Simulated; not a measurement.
System: CdPt.

The calculation's input:

```
crystal:
  lattice:
    - [2.9453917207, 0.0, 0.0]
    - [0.0, 2.9453917207, 0.0]
    - [0.0, 0.0, 3.8341432404]
  atoms:
    - { symbol: Cd, position: [0.0, 0.0, 0.0] }
    - { symbol: Pt, position: [0.5, 0.5, 0.5] }
basis:
  ecutwfc: 420
kpoints:
  mp_grid: { grid: [14, 14, 12] }
hamiltonian:
  xc: pbesol
scf:
  occupations: { method: fermi_dirac, width: 0.15 }
output:
  forces: true
  stress: true
  eigenvalues: true
  write_density: true
  write_potential: true
  elf: true
  volumetric_format: npy
relax:
  adjacent_minimum: "off"
  f_tol: 0.001
  max_steps: 60
  cell: { stress_tol: 0.01 }
```

Launched as:

```sh
dft run input.yaml --threads 1 --pin off --max-ram 2560MiB --backend cpu --events-out ev --progress --plain --runs-dir out
```

Below, planes, directions and counts refer to the conventional cell (a = 2.94 Å, b = 2.94 Å, c = 3.85 Å, α = 90.00°, β = 90.00°, γ = 90.00°).

The fields are those of the run's last geometry, not of the input's.

Space group P4/mmm; a structure from a database of computed crystals, not necessarily the ambient phase.

Computed with DFT PBEsol, scalar-relativistic, plane waves, PAW.

**Predict the valence pseudo-density and electron localisation function between the atoms.**

Cd–Pt (2.83 Å): the density is about 0.29 e/Å³ at the midpoint; the ELF is about 0.25 at the midpoint: no shared electron pair shows on this line.
Cd–Cd (2.94 Å): ρ at the midpoint is about 0.19 e/Å³; the ELF is about 0.15 at the midpoint (no shared electron pair shows on this line).
Pt–Pt (2.94 Å): ρ at the midpoint is about 0.3 e/Å³; the ELF is about 0.30 at the midpoint (no localised pair shows between them).

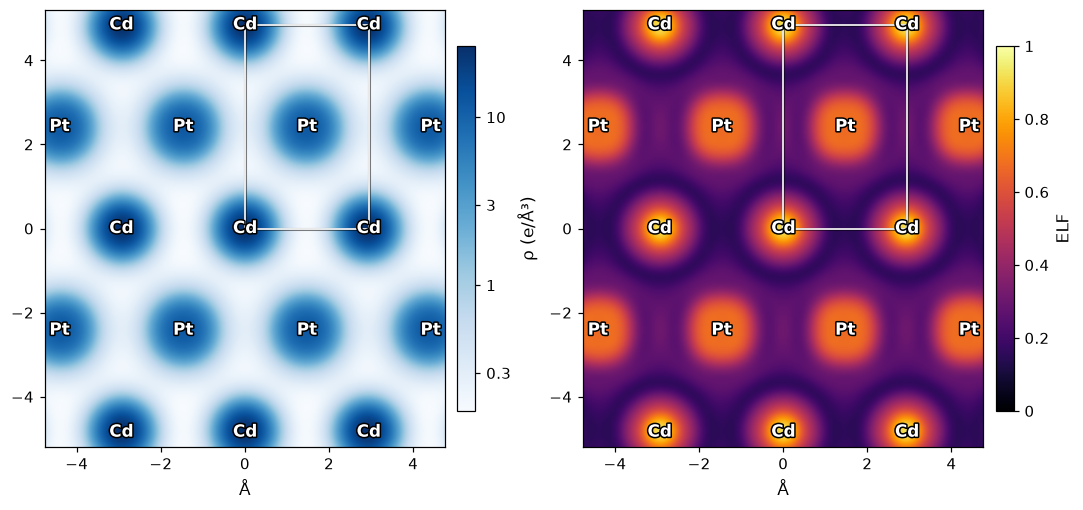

Computed valence pseudo-density and electron localisation function on the (101) plane of the conventional cell, in this order. 

In a PAW calculation such maps are meaningful between the atoms, not at the nuclei.

Cost: the PBEsol cell relaxation behind this (2 atoms in its input) needed 39 s of wall time on one thread (processor not recorded). The program was a development build.
